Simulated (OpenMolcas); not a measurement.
Multiconfigurational calculation for Mn⁴⁺

Mn⁴⁺, among 8 point charges of −1.28 e at 1.87 Å, cube (Oh), whose field is part of the energies. Computed at this level: state-averaged SS-CASPT2, IPEA shift 0.25, imaginary shift 0.1 hartree, closed shells 3s 3p correlated, active space 3 electrons in the shell 3d, basis ANO-RCC-VTZP, DKH2 scalar Hamiltonian, spin-orbit coupling by RASSI with atomic mean-field integrals (OpenMolcas).

Input file:
```
&GATEWAY
Coord
1

Mn 0.0 0.0 0.0
Basis=ANO-RCC-VTZP
Group=XYZ
NoMove
AngMom=0.0 0.0 0.0
AMFI
XField
4 Angstrom 0
1.079645 1.079645 1.079645 -1.280000
1.079645 1.079645 -1.079645 -1.280000
1.079645 -1.079645 1.079645 -1.280000
1.079645 -1.079645 -1.079645 -1.280000
&SEWARD
&RASSCF
FileOrb=start.orb
Symmetry=1
Spin=4
nActEl=3 0 0
Inactive=3 6
Ras2=5 0
CIRoot=10 10 1
SDav=10
CIMx=300
Iter=120 100
PrWF=0.3
OrbListing=Nothing
MaxOrb=0
>>> COPY $Project.JobIph JOB001
&RASSCF
FileOrb=start.orb
Symmetry=1
Spin=2
nActEl=3 0 0
Inactive=3 6
Ras2=5 0
CIRoot=40 40 1
SDav=40
CIMx=300
Iter=120 100
PrWF=0.3
OrbListing=Nothing
MaxOrb=0
>>> COPY $Project.JobIph JOB002
&RASSI
NrOfJobIphs=2 10 40
1 2 3 4 5 6 7 8 9 10
1 2 3 4 5 6 7 8 9 10 11 12 13 14 15 16 17 18 19 20 21 22 23 24 25 26 27
28 29 30 31 32 33 34 35 36 37 38 39 40
IphNames
JOB001
JOB002
EJob
SpinOrbit
DIPRint=1.0
SOCoupling=1000.0
Subsets=2
Property=9
'ANGMOM' 1 'ANGMOM' 2 'ANGMOM' 3 'MLTPL  1' 1 'MLTPL  1' 2 'MLTPL  1' 3
'AMFI' 1 'AMFI' 2 'AMFI' 3
SOProperty=3
'ANGMOM' 1 'ANGMOM' 2 'ANGMOM' 3
>>> COPY JOB001 $Project.JobIph
&CASPT2
Multistate=10 1 2 3 4 5 6 7 8 9 10
NoMult
Frozen=2 3
IPEA=0.25
Imaginary=0.1
MaxIter=60
WThr=0.0 0.3 0.05
PrWF=0.5
NoMix
>>> COPY JOB002 $Project.JobIph
&CASPT2
Multistate=40 1 2 3 4 5 6 7 8 9 10 11 12 13 14 15 16 17 18 19 20 21 22
23 24 25 26 27 28 29 30 31 32 33 34 35 36 37 38 39 40
NoMult
Frozen=2 3
IPEA=0.25
Imaginary=0.1
MaxIter=60
WThr=0.0 0.3 0.05
PrWF=0.5
NoMix
```

The file start.orb holds starting orbitals from an earlier step. A driver script formed the levels outside the program, from RASSI's spin-orbit matrix and the CASPT2 energies (for multi-state variants, the effective Hamiltonian), averaged over the components of each term or state. The log and the time are those of the CASPT2 step.

Hardware: 1 thread of Arm Neoverse V1, 24 GiB of memory available, shared host.

Launched with:
```bash
OMP_NUM_THREADS=1 MOLCAS_MEM=1689 MOLCAS_PROJECT=a pymolcas a.inp > a.log  # once for each step of the input, in one work folder
```

Log (extracts):
```
--- CASPT2 ---
Orbital specifications:
      -----------------------

      Symmetry species                           1   2
                                                ag  au
      Frozen orbitals                            2   3
      Inactive orbitals                          1   3
      Active orbitals                            5   0
      Secondary orbitals                        22  23
      Deleted orbitals                           0   0
      Number of basis functions                 30  29
Type of calculation                        SS-CASPT2
      Fock operator                              state-specific
      IPEA shift                                 0.25
      Real shift                                 0.00
      Imaginary shift                            0.10
      The input orbitals will be transformed to quasi-canonical
Reference energy:       -1165.1579172944
      E2 (Non-variational):      -0.3254317176
      Shift correction:          -0.0000557289
      E2 (Variational):          -0.3254874465
      Total energy:           -1165.4834047409
      Residual norm:              0.0000004596
      Reference weight:           0.96238
      Contributions to the CASPT2 correlation energy
      Active & Virtual Only:         -0.0192762846
      One Inactive Excited:          -0.1495151037
      Two Inactive Excited:          -0.1566403292
Reference energy:       -1165.1579172944
      E2 (Non-variational):      -0.3252838595
      Shift correction:          -0.0000555846
      E2 (Variational):          -0.3253394441
      Total energy:           -1165.4832567385
      Residual norm:              0.0000004458
      Reference weight:           0.96243
      Contributions to the CASPT2 correlation energy
      Active & Virtual Only:         -0.0192146370
      One Inactive Excited:          -0.1494668122
      Two Inactive Excited:          -0.1566024103
::    CASPT2 Root  1     Total energy:  -1165.48340474
::    CASPT2 Root  2     Total energy:  -1165.48325674
::    CASPT2 Root  3     Total energy:  -1165.48476853
::    CASPT2 Root  4     Total energy:  -1165.47776654
::    CASPT2 Root  5     Total energy:  -1165.47651017
::    CASPT2 Root  6     Total energy:  -1165.47699020
::    CASPT2 Root  7     Total energy:  -1165.46481029
::    CASPT2 Root  8     Total energy:  -1165.40368792
::    CASPT2 Root  9     Total energy:  -1165.40371079
::    CASPT2 Root 10     Total energy:  -1165.40318953
--- CASPT2 ---
Orbital specifications:
      -----------------------

      Symmetry species                           1   2
                                                ag  au
      Frozen orbitals                            2   3
      Inactive orbitals                          1   3
      Active orbitals                            5   0
      Secondary orbitals                        22  23
      Deleted orbitals                           0   0
      Number of basis functions                 30  29
Type of calculation                        SS-CASPT2
      Fock operator                              state-specific
      IPEA shift                                 0.25
      Real shift                                 0.00
      Imaginary shift                            0.10
      The input orbitals will be transformed to quasi-canonical
Reference energy:       -1165.0641460045
      E2 (Non-variational):      -0.3368945741
      Shift correction:          -0.0000642944
      E2 (Variational):          -0.3369588685
      Total energy:           -1165.4011048729
      Residual norm:              0.0000002403
      Reference weight:           0.96008
      Contributions to the CASPT2 correlation energy
      Active & Virtual Only:         -0.0250120169
      One Inactive Excited:          -0.1531905708
      Two Inactive Excited:          -0.1586919865
Reference energy:       -1165.0641460045
      E2 (Non-variational):      -0.3368785786
      Shift correction:          -0.0000642547
      E2 (Variational):          -0.3369428333
      Total energy:           -1165.4010888378
      Residual norm:              0.0000002409
      Reference weight:           0.96009
      Contributions to the CASPT2 correlation energy
      Active & Virtual Only:         -0.0250068717
      One Inactive Excited:          -0.1531812606
      Two Inactive Excited:          -0.1586904462
::    CASPT2 Root  1     Total energy:  -1165.40110487
::    CASPT2 Root  2     Total energy:  -1165.40108884
::    CASPT2 Root  3     Total energy:  -1165.40207204
::    CASPT2 Root  4     Total energy:  -1165.40207309
::    CASPT2 Root  5     Total energy:  -1165.40208354
::    CASPT2 Root  6     Total energy:  -1165.39947275
::    CASPT2 Root  7     Total energy:  -1165.39937674
::    CASPT2 Root  8     Total energy:  -1165.39953062
::    CASPT2 Root  9     Total energy:  -1165.39735084
::    CASPT2 Root 10     Total energy:  -1165.37658701
::    CASPT2 Root 11     Total energy:  -1165.37677328
::    CASPT2 Root 12     Total energy:  -1165.37690437
::    CASPT2 Root 13     Total energy:  -1165.36847278
::    CASPT2 Root 14     Total energy:  -1165.36846956
::    CASPT2 Root 15     Total energy:  -1165.36847535
::    CASPT2 Root 16     Total energy:  -1165.36896860
::    CASPT2 Root 17     Total energy:  -1165.36905070
::    CASPT2 Root 18     Total energy:  -1165.36911073
::    CASPT2 Root 19     Total energy:  -1165.36606478
::    CASPT2 Root 20     Total energy:  -1165.36606535
::    CASPT2 Root 21     Total energy:  -1165.36071050
::    CASPT2 Root 22     Total energy:  -1165.36067339
::    CASPT2 Root 23     Total energy:  -1165.36069188
::    CASPT2 Root 24     Total energy:  -1165.36676781
::    CASPT2 Root 25     Total energy:  -1165.36670827
::    CASPT2 Root 26     Total energy:  -1165.36382199
::    CASPT2 Root 27     Total energy:  -1165.36388218
::    CASPT2 Root 28     Total energy:  -1165.36387174
::    CASPT2 Root 29     Total energy:  -1165.29490980
::    CASPT2 Root 30     Total energy:  -1165.29509017
```

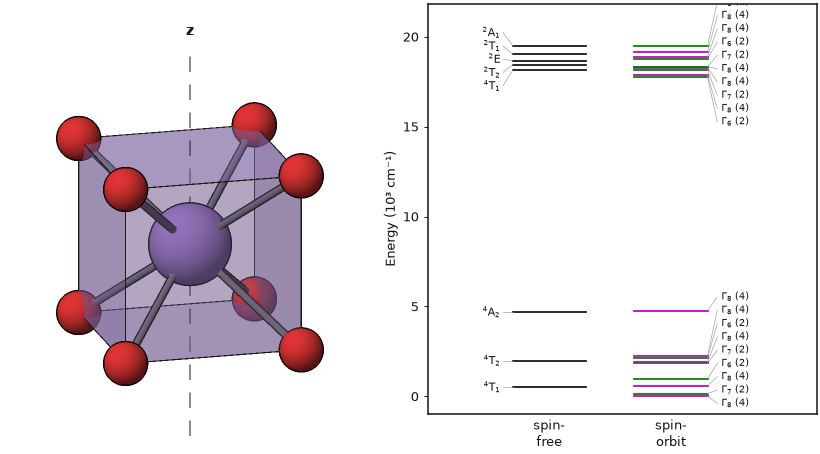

Mn⁴⁺ (3d³) among 8 point charges of −1.28 e at 1.87 Å, arranged as: cube (Oh), with its levels. Labels give the representation in O, Td, D4 or D3 as the site allows (double group for half-integer spin) where it could be assigned and, in brackets, the degeneracy; spin-free states, where drawn, share the zero of the spin-orbit levels. The ground level is Γ₈, 4-fold degenerate, 100 % from states of spin multiplicity 4. The next level lies at 150 cm⁻¹ (Γ₇). The lowest spin-free state is ⁴T₁, from the free-ion F term; of the same spin there follow at 1,480 cm⁻¹ (⁴T₂), 4,170 cm⁻¹ (⁴A₂) and 17,600 cm⁻¹ (⁴T₁) above it.

Summary:

- outcome: converged; degenerate states are split by up to 332 cm⁻¹
- energy of the lowest spin-free term: −1165.48381 hartree
- energy of the lowest spin-orbit level: −1165.48616 hartree
- CASPT2 correlation energy: −0.3259 hartree
- largest spread among components of a term: 331.8 cm⁻¹
- lowest reference weight: 0.954
- wall time: 6.5 s

Notes:

The components of ⁴T1, which symmetry makes degenerate, are split by 332 cm⁻¹ in CASPT2, and those of 3 more by over 50 cm⁻¹. This is an artefact; the levels of such states rest on averages and are uncertain by about as much. To bear in mind: point charges lack covalency, field too small at true ligand charges.
